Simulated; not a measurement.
# BH₃Br (doublet): PBE, r2SCAN, PBE0 over a scan of the distance B1–H4 along a hydrogen transfer, cc-pVDZ, part 2 of 3

Gaussian basis; cc-pVDZ, all electrons in the functionals.

## (15) r2SCAN, 1.348 Å

File in.yaml:

```yaml
crystal:
  periodic: [false, false, false]
  atoms:
    - {symbol: B, position_ang: [-2.630497, 0.000000, 0.000000]}
    - {symbol: H, position_ang: [-3.227230, 1.033571, 0.000000]}
    - {symbol: H, position_ang: [-3.227230, -1.033571, 0.000000]}
    - {symbol: H, position_ang: [-1.282497, 0.000000, 0.000000]}
    - {symbol: Br, position_ang: [0.453503, 0.000000, 0.000000]}
basis:
  gaussian: {orbitals: cc-pVDZ}
magnetization: {spin_polarized: true, initial_magnetization: 1}
hamiltonian: {xc: {name: r2SCAN}}
output: {forces: true}
```

Run with:

```
> dft run in.yaml --threads 1 --pin off --events-out ev --progress --plain --max-ram 2393MiB
```

What it wrote:

```text
Functional definition: r2SCAN
  name "r2SCAN"
  cite "Furness, Kaplan, Ning, Perdew & Sun, J. Phys. Chem. Lett. 11, 8208 (2020) doi:10.1021/acs.jpclett.0c02405"
  cite "Furness, Kaplan, Ning, Perdew & Sun, J. Phys. Chem. Lett. 11, 9248 (2020) doi:10.1021/acs.jpclett.0c03077"
  parent r2scan
  parameter k0 = 0.174
  parameter k1 = 0.065
  parameter a1 = 4.9479
  exchange = r2scan_x(k0 = k0, k1 = k1, a1 = a1)
  correlation = r2scan_c
688 factors; their error is unknown
mean field evaluation 1: about -70766.5387 eV, gradient 8.0e0 eV
mean field evaluation 2: about -70766.6002 eV, gradient 7.9e0 eV
mean field evaluation 4: about -70767.1522 eV, gradient 4.4e-1 eV
mean field evaluation 8: about -70767.1250 eV, gradient 1.6e-2 eV
mean field evaluation 16: about -70764.6910 eV, gradient 8.3e0 eV
mean field -70767.12501828 eV, -2600.6438767416 hartree, gradient 4.6e-5 eV, S^2 0.754944; 0 other end points of the search recorded, 0 dependent functions left out
the calculation of the forces begins
reference -70767.12502707 eV, -2600.6438770646 hartree; 22, 21 occupied and 34, 35 virtual orbitals, 688 factors
Total energy: -70767.12502707 eV, -2600.6438770646 hartree
Atom 0 at    -2.630497     0.000000     0.000000 Å, force     0.029895     0.000000     0.000000 eV/Å
Atom 1 at    -3.227230     1.033571     0.000000 Å, force     0.223197     0.376019     0.000000 eV/Å
Atom 2 at    -3.227230    -1.033571     0.000000 Å, force     0.223197    -0.376019     0.000000 eV/Å
Atom 3 at    -1.282497     0.000000     0.000000 Å, force    -0.968656     0.000000    -0.000000 eV/Å
Atom 4 at     0.453503     0.000000     0.000000 Å, force     0.492366    -0.000000     0.000000 eV/Å
Dipole moment:    -0.518903     0.000000    -0.000000 e Å
```

Run time: 3.9 s. Hardware: 1 thread of Arm Neoverse V2, shared host.

From the report: ⟨S²⟩ of the determinant 0.755 (pure doublet: 0.75).

From 1.194 Å: +2.2 kJ/mol.

## (16) r2SCAN, 1.399 Å

File in.yaml:

```yaml
crystal:
  periodic: [false, false, false]
  atoms:
    - {symbol: B, position_ang: [-2.631046, 0.000000, 0.000000]}
    - {symbol: H, position_ang: [-3.227779, 1.033571, 0.000000]}
    - {symbol: H, position_ang: [-3.227779, -1.033571, 0.000000]}
    - {symbol: H, position_ang: [-1.232046, 0.000000, 0.000000]}
    - {symbol: Br, position_ang: [0.452954, 0.000000, 0.000000]}
basis:
  gaussian: {orbitals: cc-pVDZ}
magnetization: {spin_polarized: true, initial_magnetization: 1}
hamiltonian: {xc: {name: r2SCAN}}
```

Same command.

What it wrote (excerpt; [...] marks lines left out):

```text
Functional definition: r2SCAN
  name "r2SCAN"
  cite "Furness, Kaplan, Ning, Perdew & Sun, J. Phys. Chem. Lett. 11, 8208 (2020) doi:10.1021/acs.jpclett.0c02405"
  cite "Furness, Kaplan, Ning, Perdew & Sun, J. Phys. Chem. Lett. 11, 9248 (2020) doi:10.1021/acs.jpclett.0c03077"
  parent r2scan
[...]
688 factors; their error is unknown
[...]
mean field -70767.06896566 eV, -2600.6418168459 hartree, gradient 4.7e-5 eV, S^2 0.755362; 0 other end points of the search recorded, 0 dependent functions left out
reference -70767.06897447 eV, -2600.6418171694 hartree; 22, 21 occupied and 34, 35 virtual orbitals, 688 factors
Total energy: -70767.06897447 eV, -2600.6418171694 hartree
```

Wall time 3.1 s (1 thread of Arm Neoverse V2, shared host).

From the report: ⟨S²⟩ of the determinant 0.755 (pure doublet: 0.75).

From 1.194 Å: +7.6 kJ/mol.

## (17) r2SCAN, 1.451 Å

File in.yaml:

```yaml
crystal:
  periodic: [false, false, false]
  atoms:
    - {symbol: B, position_ang: [-2.631605, 0.000000, 0.000000]}
    - {symbol: H, position_ang: [-3.228338, 1.033571, 0.000000]}
    - {symbol: H, position_ang: [-3.228338, -1.033571, 0.000000]}
    - {symbol: H, position_ang: [-1.180605, 0.000000, 0.000000]}
    - {symbol: Br, position_ang: [0.452395, 0.000000, 0.000000]}
basis:
  gaussian: {orbitals: cc-pVDZ}
magnetization: {spin_polarized: true, initial_magnetization: 1}
hamiltonian: {xc: {name: r2SCAN}}
```

The command is unchanged.

What it wrote (excerpt; [...] marks lines left out):

```text
Functional definition: r2SCAN
  name "r2SCAN"
  cite "Furness, Kaplan, Ning, Perdew & Sun, J. Phys. Chem. Lett. 11, 8208 (2020) doi:10.1021/acs.jpclett.0c02405"
  cite "Furness, Kaplan, Ning, Perdew & Sun, J. Phys. Chem. Lett. 11, 9248 (2020) doi:10.1021/acs.jpclett.0c03077"
  parent r2scan
[...]
688 factors; their error is unknown
[...]
mean field -70767.00283367 eV, -2600.6393865399 hartree, gradient 4.1e-5 eV, S^2 0.755695; 0 other end points of the search recorded, 0 dependent functions left out
reference -70767.00284249 eV, -2600.6393868641 hartree; 22, 21 occupied and 34, 35 virtual orbitals, 688 factors
Total energy: -70767.00284249 eV, -2600.6393868641 hartree
```

Run time: 3.3 s. Hardware: 1 thread of Arm Neoverse V2, shared host.

From the report: ⟨S²⟩ of the determinant 0.756 (pure doublet: 0.75).

From 1.194 Å: +14.0 kJ/mol.

## (18) r2SCAN, 1.502 Å

File in.yaml:

```yaml
crystal:
  periodic: [false, false, false]
  atoms:
    - {symbol: B, position_ang: [-2.632153, 0.000000, 0.000000]}
    - {symbol: H, position_ang: [-3.228886, 1.033571, 0.000000]}
    - {symbol: H, position_ang: [-3.228886, -1.033571, 0.000000]}
    - {symbol: H, position_ang: [-1.130153, 0.000000, 0.000000]}
    - {symbol: Br, position_ang: [0.451847, 0.000000, 0.000000]}
basis:
  gaussian: {orbitals: cc-pVDZ}
magnetization: {spin_polarized: true, initial_magnetization: 1}
hamiltonian: {xc: {name: r2SCAN}}
```

Same command.

What it wrote (excerpt; [...] marks lines left out):

```text
Functional definition: r2SCAN
  name "r2SCAN"
  cite "Furness, Kaplan, Ning, Perdew & Sun, J. Phys. Chem. Lett. 11, 8208 (2020) doi:10.1021/acs.jpclett.0c02405"
  cite "Furness, Kaplan, Ning, Perdew & Sun, J. Phys. Chem. Lett. 11, 9248 (2020) doi:10.1021/acs.jpclett.0c03077"
  parent r2scan
[...]
688 factors; their error is unknown
[...]
mean field -70766.93300561 eV, -2600.6368204061 hartree, gradient 1.5e-5 eV, S^2 0.755865; 0 other end points of the search recorded, 0 dependent functions left out
reference -70766.93301445 eV, -2600.6368207311 hartree; 22, 21 occupied and 34, 35 virtual orbitals, 688 factors
Total energy: -70766.93301445 eV, -2600.6368207311 hartree
```

Wall time 3.7 s (1 thread of Arm Neoverse V2, shared host).

From the report: ⟨S²⟩ of the determinant 0.756 (pure doublet: 0.75).

From 1.194 Å: +20.7 kJ/mol.

## (19) r2SCAN, 1.554 Å

File in.yaml:

```yaml
crystal:
  periodic: [false, false, false]
  atoms:
    - {symbol: B, position_ang: [-2.632712, 0.000000, 0.000000]}
    - {symbol: H, position_ang: [-3.229445, 1.033571, 0.000000]}
    - {symbol: H, position_ang: [-3.229445, -1.033571, 0.000000]}
    - {symbol: H, position_ang: [-1.078712, 0.000000, 0.000000]}
    - {symbol: Br, position_ang: [0.451288, 0.000000, 0.000000]}
basis:
  gaussian: {orbitals: cc-pVDZ}
magnetization: {spin_polarized: true, initial_magnetization: 1}
hamiltonian: {xc: {name: r2SCAN}}
output: {forces: true}
```

Same command.

What it wrote:

```text
Functional definition: r2SCAN
  name "r2SCAN"
  cite "Furness, Kaplan, Ning, Perdew & Sun, J. Phys. Chem. Lett. 11, 8208 (2020) doi:10.1021/acs.jpclett.0c02405"
  cite "Furness, Kaplan, Ning, Perdew & Sun, J. Phys. Chem. Lett. 11, 9248 (2020) doi:10.1021/acs.jpclett.0c03077"
  parent r2scan
  parameter k0 = 0.174
  parameter k1 = 0.065
  parameter a1 = 4.9479
  exchange = r2scan_x(k0 = k0, k1 = k1, a1 = a1)
  correlation = r2scan_c
688 factors; their error is unknown
mean field evaluation 1: about -70766.3905 eV, gradient 7.2e0 eV
mean field evaluation 2: about -70766.6634 eV, gradient 5.1e0 eV
mean field evaluation 4: about -70766.8841 eV, gradient 5.7e-1 eV
mean field evaluation 8: about -70766.8557 eV, gradient 9.2e-3 eV
mean field -70766.85573522 eV, -2600.6339807717 hartree, gradient 3.8e-5 eV, S^2 0.755825; 0 other end points of the search recorded, 0 dependent functions left out
the calculation of the forces begins
reference -70766.85574408 eV, -2600.6339810975 hartree; 22, 21 occupied and 34, 35 virtual orbitals, 688 factors
Total energy: -70766.85574408 eV, -2600.6339810975 hartree
Atom 0 at    -2.632712     0.000000     0.000000 Å, force    -0.194037     0.000000    -0.000000 eV/Å
Atom 1 at    -3.229445     1.033571     0.000000 Å, force     0.265383     0.428880     0.000000 eV/Å
Atom 2 at    -3.229445    -1.033571     0.000000 Å, force     0.265383    -0.428880     0.000000 eV/Å
Atom 3 at    -1.078712     0.000000     0.000000 Å, force    -1.577599    -0.000000     0.000000 eV/Å
Atom 4 at     0.451288     0.000000     0.000000 Å, force     1.240870    -0.000000    -0.000000 eV/Å
Dipole moment:    -0.534739    -0.000000    -0.000000 e Å
```

Run time: 3.6 s. Hardware: 1 thread of Arm Neoverse V2, shared host.

From the report: ⟨S²⟩ of the determinant 0.756 (pure doublet: 0.75).

From 1.194 Å: +28.2 kJ/mol.

## (20) PBE0, 1.110 Å

File in.yaml:

```yaml
crystal:
  periodic: [false, false, false]
  atoms:
    - {symbol: B, position_ang: [-2.627938, 0.000000, 0.000000]}
    - {symbol: H, position_ang: [-3.224671, 1.033571, 0.000000]}
    - {symbol: H, position_ang: [-3.224671, -1.033571, 0.000000]}
    - {symbol: H, position_ang: [-1.517938, 0.000000, 0.000000]}
    - {symbol: Br, position_ang: [0.456062, 0.000000, 0.000000]}
basis:
  gaussian: {orbitals: cc-pVDZ}
magnetization: {spin_polarized: true, initial_magnetization: 1}
hamiltonian: {xc: {name: PBE0}}
output: {forces: true, orbitals: {seedname: orbitals}}
```

Launched as before.

What it wrote:

```text
Functional definition: PBE0
  name "PBE0"
  cite "Adamo & Barone, J. Chem. Phys. 110, 6158 (1999) doi:10.1063/1.478522"
  cite "Perdew, Burke & Ernzerhof, Phys. Rev. Lett. 77, 3865 (1996) doi:10.1103/PhysRevLett.77.3865"
  parent pbe
  parameter a = 0.25
  parameter kappa = 0.804
  parameter beta = 0.06672455060314922
  exchange = (1 - a)*pbe_x(kappa = kappa, mu = beta*pi^2/3) + a*exact_x
  correlation = pbe_c(beta = beta)
574 factors; integrals over basis functions are off by at most 1.3e-3 eV
mean field evaluation 1: about -70758.2360 eV, gradient 7.6e0 eV
mean field evaluation 2: about -70758.4941 eV, gradient 5.2e0 eV
mean field evaluation 4: about -70758.7122 eV, gradient 2.7e-1 eV
mean field evaluation 8: about -70758.7329 eV, gradient 4.3e-3 eV
mean field evaluation 16: about -70758.6566 eV, gradient 1.2e0 eV
mean field -70758.73285127 eV, -2600.3354702925 hartree, gradient 3.9e-5 eV, S^2 0.752697; 2 other end points of the search recorded, 0 dependent functions left out
the calculation of the forces begins
reference -70758.73287186 eV, -2600.3354710492 hartree; 22, 21 occupied and 34, 35 virtual orbitals, 574 factors
Total energy: -70758.73287186 eV, -2600.3354710492 hartree
Atom 0 at    -2.627938     0.000000     0.000000 Å, force    -3.769216    -0.000000    -0.000000 eV/Å
Atom 1 at    -3.224671     1.033571     0.000000 Å, force     0.018741     0.291101    -0.000000 eV/Å
Atom 2 at    -3.224671    -1.033571     0.000000 Å, force     0.018741    -0.291101     0.000000 eV/Å
Atom 3 at    -1.517938     0.000000     0.000000 Å, force     3.335216     0.000000     0.000000 eV/Å
Atom 4 at     0.456062     0.000000     0.000000 Å, force     0.396517    -0.000000    -0.000000 eV/Å
Dipole moment:    -0.303604    -0.000000     0.000000 e Å
```

It took 2.4 s on 1 thread of Arm Neoverse V2, shared host.

From the report: ⟨S²⟩ of the determinant 0.753 (pure doublet: 0.75).

## (21) PBE0, 1.194 Å

File in.yaml:

```yaml
crystal:
  periodic: [false, false, false]
  atoms:
    - {symbol: B, position_ang: [-2.628835, 0.000000, 0.000000]}
    - {symbol: H, position_ang: [-3.225569, 1.033571, 0.000000]}
    - {symbol: H, position_ang: [-3.225569, -1.033571, 0.000000]}
    - {symbol: H, position_ang: [-1.435370, 0.000000, 0.000000]}
    - {symbol: Br, position_ang: [0.455165, 0.000000, 0.000000]}
basis:
  gaussian: {orbitals: cc-pVDZ}
magnetization: {spin_polarized: true, initial_magnetization: 1}
hamiltonian: {xc: {name: PBE0}}
output: {orbitals: {seedname: orbitals}}
```

Launched as before.

What it wrote (excerpt; [...] marks lines left out):

```text
Functional definition: PBE0
  name "PBE0"
  cite "Adamo & Barone, J. Chem. Phys. 110, 6158 (1999) doi:10.1063/1.478522"
  cite "Perdew, Burke & Ernzerhof, Phys. Rev. Lett. 77, 3865 (1996) doi:10.1103/PhysRevLett.77.3865"
  parent pbe
[...]
575 factors; integrals over basis functions are off by at most 1.7e-3 eV
[...]
mean field -70758.90478675 eV, -2600.3417888047 hartree, gradient 6.6e-6 eV, S^2 0.753302; 3 other end points of the search recorded, 0 dependent functions left out
reference -70758.90480730 eV, -2600.3417895598 hartree; 22, 21 occupied and 34, 35 virtual orbitals, 575 factors
Total energy: -70758.90480730 eV, -2600.3417895598 hartree
```

Run time: 2.2 s. Hardware: 1 thread of Arm Neoverse V2, shared host.

From the report: ⟨S²⟩ of the determinant 0.753 (pure doublet: 0.75).

## (22) PBE0, 1.245 Å

File in.yaml:

```yaml
crystal:
  periodic: [false, false, false]
  atoms:
    - {symbol: B, position_ang: [-2.629390, 0.000000, 0.000000]}
    - {symbol: H, position_ang: [-3.226123, 1.033571, 0.000000]}
    - {symbol: H, position_ang: [-3.226123, -1.033571, 0.000000]}
    - {symbol: H, position_ang: [-1.384390, 0.000000, 0.000000]}
    - {symbol: Br, position_ang: [0.454610, 0.000000, 0.000000]}
basis:
  gaussian: {orbitals: cc-pVDZ}
magnetization: {spin_polarized: true, initial_magnetization: 1}
hamiltonian: {xc: {name: PBE0}}
output: {forces: true, orbitals: {seedname: orbitals}}
```

The command is unchanged.

What it wrote:

```text
Functional definition: PBE0
  name "PBE0"
  cite "Adamo & Barone, J. Chem. Phys. 110, 6158 (1999) doi:10.1063/1.478522"
  cite "Perdew, Burke & Ernzerhof, Phys. Rev. Lett. 77, 3865 (1996) doi:10.1103/PhysRevLett.77.3865"
  parent pbe
  parameter a = 0.25
  parameter kappa = 0.804
  parameter beta = 0.06672455060314922
  exchange = (1 - a)*pbe_x(kappa = kappa, mu = beta*pi^2/3) + a*exact_x
  correlation = pbe_c(beta = beta)
576 factors; integrals over basis functions are off by at most 1.8e-3 eV
mean field evaluation 1: about -70758.5718 eV, gradient 6.3e0 eV
mean field evaluation 2: about -70758.7944 eV, gradient 3.7e0 eV
mean field evaluation 4: about -70758.9085 eV, gradient 3.0e-1 eV
mean field evaluation 8: about -70758.9287 eV, gradient 5.7e-3 eV
mean field evaluation 16: about -70758.1711 eV, gradient 4.4e0 eV
mean field -70758.92874058 eV, -2600.3426690917 hartree, gradient 6.6e-5 eV, S^2 0.753811; 3 other end points of the search recorded, 0 dependent functions left out
the calculation of the forces begins
reference -70758.92876111 eV, -2600.3426698463 hartree; 22, 21 occupied and 34, 35 virtual orbitals, 576 factors
Total energy: -70758.92876111 eV, -2600.3426698463 hartree
Atom 0 at    -2.629390     0.000000     0.000000 Å, force    -0.727837    -0.000000     0.000000 eV/Å
Atom 1 at    -3.226123     1.033571     0.000000 Å, force     0.124835     0.344806    -0.000000 eV/Å
Atom 2 at    -3.226123    -1.033571     0.000000 Å, force     0.124835    -0.344806    -0.000000 eV/Å
Atom 3 at    -1.384390     0.000000     0.000000 Å, force     0.012562     0.000000     0.000000 eV/Å
Atom 4 at     0.454610     0.000000     0.000000 Å, force     0.465605    -0.000000    -0.000000 eV/Å
Dipole moment:    -0.422781     0.000000    -0.000000 e Å
```

Wall time 2.6 s (1 thread of Arm Neoverse V2, shared host).

From the report: ⟨S²⟩ of the determinant 0.754 (pure doublet: 0.75).

From 1.194 Å: -2.3 kJ/mol.

## (23) PBE0, 1.296 Å

File in.yaml:

```yaml
crystal:
  periodic: [false, false, false]
  atoms:
    - {symbol: B, position_ang: [-2.629938, 0.000000, 0.000000]}
    - {symbol: H, position_ang: [-3.226671, 1.033571, 0.000000]}
    - {symbol: H, position_ang: [-3.226671, -1.033571, 0.000000]}
    - {symbol: H, position_ang: [-1.333938, 0.000000, 0.000000]}
    - {symbol: Br, position_ang: [0.454062, 0.000000, 0.000000]}
basis:
  gaussian: {orbitals: cc-pVDZ}
magnetization: {spin_polarized: true, initial_magnetization: 1}
hamiltonian: {xc: {name: PBE0}}
output: {orbitals: {seedname: orbitals}}
```

The command is unchanged.

What it wrote (excerpt; [...] marks lines left out):

```text
Functional definition: PBE0
  name "PBE0"
  cite "Adamo & Barone, J. Chem. Phys. 110, 6158 (1999) doi:10.1063/1.478522"
  cite "Perdew, Burke & Ernzerhof, Phys. Rev. Lett. 77, 3865 (1996) doi:10.1103/PhysRevLett.77.3865"
  parent pbe
[...]
576 factors; integrals over basis functions are off by at most 1.9e-3 eV
[...]
mean field -70758.91156020 eV, -2600.3420377245 hartree, gradient 7.2e-5 eV, S^2 0.754400; 1 other end points of the search recorded, 0 dependent functions left out
reference -70758.91158074 eV, -2600.3420384792 hartree; 22, 21 occupied and 34, 35 virtual orbitals, 576 factors
Total energy: -70758.91158074 eV, -2600.3420384792 hartree
```

It took 2 s on 1 thread of Arm Neoverse V2, shared host.

From the report: ⟨S²⟩ of the determinant 0.754 (pure doublet: 0.75).

From 1.194 Å: -0.7 kJ/mol.

Orbitals, density, ELF and potential are computed afterwards from the orbital file.

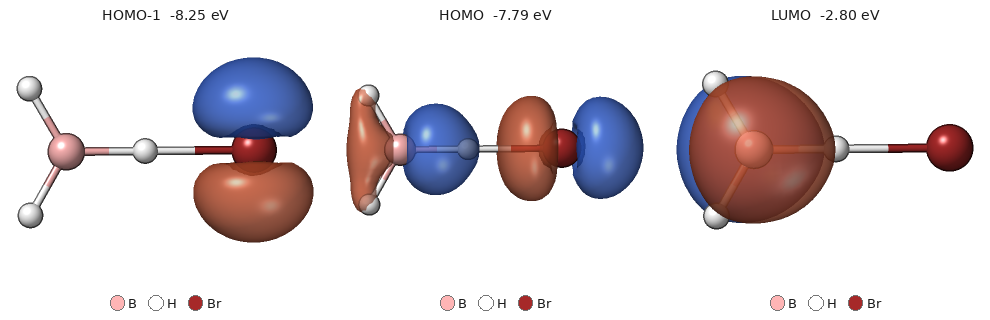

Frontier orbitals at PBE0/cc-pVDZ (alpha spin); each surface holds 70 % of the orbital's density, blue and red mark the sign.

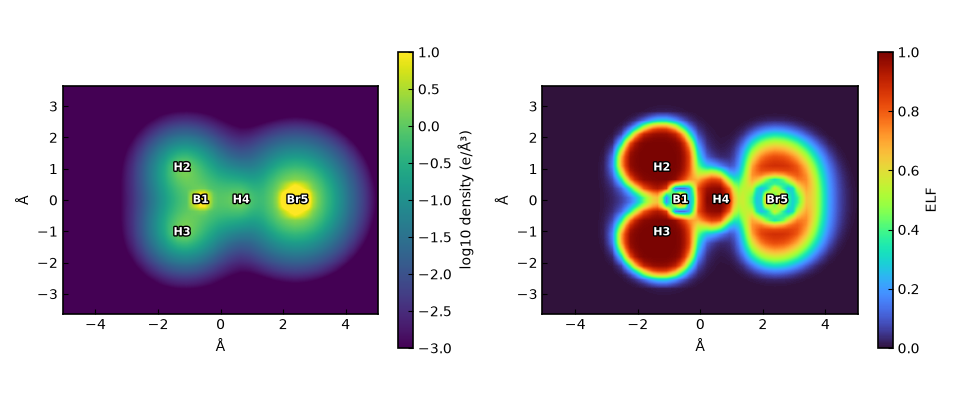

Density (left) and ELF (right) in a plane through or near 5 of the atoms.

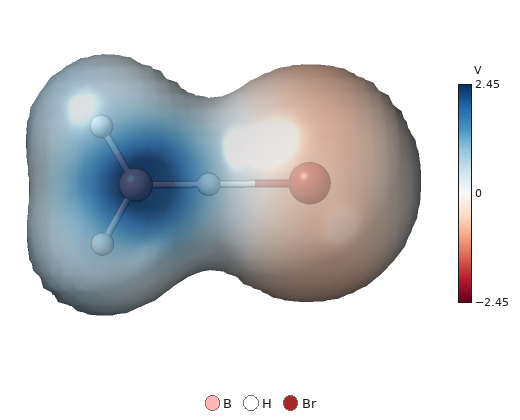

The potential that a unit positive charge feels on the 0.002 e/bohr³ surface, from -0.69 V near Br5 to 2.45 V near B1.

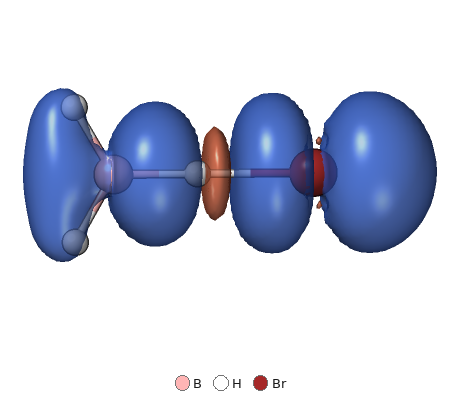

Spin density at ±0.01 e/Å³ (alpha excess blue, beta excess red).

## (24) PBE0, 1.348 Å

File in.yaml:

```yaml
crystal:
  periodic: [false, false, false]
  atoms:
    - {symbol: B, position_ang: [-2.630497, 0.000000, 0.000000]}
    - {symbol: H, position_ang: [-3.227230, 1.033571, 0.000000]}
    - {symbol: H, position_ang: [-3.227230, -1.033571, 0.000000]}
    - {symbol: H, position_ang: [-1.282497, 0.000000, 0.000000]}
    - {symbol: Br, position_ang: [0.453503, 0.000000, 0.000000]}
basis:
  gaussian: {orbitals: cc-pVDZ}
magnetization: {spin_polarized: true, initial_magnetization: 1}
hamiltonian: {xc: {name: PBE0}}
output: {forces: true, orbitals: {seedname: orbitals}}
```

Launched as before.

What it wrote:

```text
Functional definition: PBE0
  name "PBE0"
  cite "Adamo & Barone, J. Chem. Phys. 110, 6158 (1999) doi:10.1063/1.478522"
  cite "Perdew, Burke & Ernzerhof, Phys. Rev. Lett. 77, 3865 (1996) doi:10.1103/PhysRevLett.77.3865"
  parent pbe
  parameter a = 0.25
  parameter kappa = 0.804
  parameter beta = 0.06672455060314922
  exchange = (1 - a)*pbe_x(kappa = kappa, mu = beta*pi^2/3) + a*exact_x
  correlation = pbe_c(beta = beta)
576 factors; integrals over basis functions are off by at most 1.9e-3 eV
mean field evaluation 1: about -70758.5660 eV, gradient 5.7e0 eV
mean field evaluation 2: about -70758.7836 eV, gradient 2.8e0 eV
mean field evaluation 4: about -70758.8464 eV, gradient 3.8e-1 eV
mean field evaluation 8: about -70758.8662 eV, gradient 7.2e-3 eV
mean field evaluation 16: about -70757.8573 eV, gradient 5.2e0 eV
mean field -70758.86618089 eV, -2600.3403700656 hartree, gradient 7.5e-5 eV, S^2 0.755029; 1 other end points of the search recorded, 0 dependent functions left out
the calculation of the forces begins
reference -70758.86620145 eV, -2600.3403708213 hartree; 22, 21 occupied and 34, 35 virtual orbitals, 576 factors
Total energy: -70758.86620145 eV, -2600.3403708213 hartree
Atom 0 at    -2.630497     0.000000     0.000000 Å, force     0.143540    -0.000000     0.000000 eV/Å
Atom 1 at    -3.227230     1.033571     0.000000 Å, force     0.194037     0.384850    -0.000000 eV/Å
Atom 2 at    -3.227230    -1.033571     0.000000 Å, force     0.194037    -0.384850    -0.000000 eV/Å
Atom 3 at    -1.282497     0.000000     0.000000 Å, force    -1.066887     0.000000     0.000000 eV/Å
Atom 4 at     0.453503     0.000000     0.000000 Å, force     0.535274    -0.000000    -0.000000 eV/Å
Dipole moment:    -0.496708     0.000000    -0.000000 e Å
```

Wall time 2.4 s (1 thread of Arm Neoverse V2, shared host).

From the report: ⟨S²⟩ of the determinant 0.755 (pure doublet: 0.75).

From 1.194 Å: +3.7 kJ/mol.

## (25) PBE0, 1.399 Å

File in.yaml:

```yaml
crystal:
  periodic: [false, false, false]
  atoms:
    - {symbol: B, position_ang: [-2.631046, 0.000000, 0.000000]}
    - {symbol: H, position_ang: [-3.227779, 1.033571, 0.000000]}
    - {symbol: H, position_ang: [-3.227779, -1.033571, 0.000000]}
    - {symbol: H, position_ang: [-1.232046, 0.000000, 0.000000]}
    - {symbol: Br, position_ang: [0.452954, 0.000000, 0.000000]}
basis:
  gaussian: {orbitals: cc-pVDZ}
magnetization: {spin_polarized: true, initial_magnetization: 1}
hamiltonian: {xc: {name: PBE0}}
output: {orbitals: {seedname: orbitals}}
```

The command is unchanged.

What it wrote (excerpt; [...] marks lines left out):

```text
Functional definition: PBE0
  name "PBE0"
  cite "Adamo & Barone, J. Chem. Phys. 110, 6158 (1999) doi:10.1063/1.478522"
  cite "Perdew, Burke & Ernzerhof, Phys. Rev. Lett. 77, 3865 (1996) doi:10.1103/PhysRevLett.77.3865"
  parent pbe
[...]
576 factors; integrals over basis functions are off by at most 1.8e-3 eV
[...]
mean field -70758.80512823 eV, -2600.3381264218 hartree, gradient 7.4e-5 eV, S^2 0.755571; 0 other end points of the search recorded, 0 dependent functions left out
reference -70758.80514885 eV, -2600.3381271794 hartree; 22, 21 occupied and 34, 35 virtual orbitals, 576 factors
Total energy: -70758.80514885 eV, -2600.3381271794 hartree
```

Wall time 1.8 s (1 thread of Arm Neoverse V2, shared host).

From the report: ⟨S²⟩ of the determinant 0.756 (pure doublet: 0.75).

From 1.194 Å: +9.6 kJ/mol.

(Continued in part 3 of 3.)
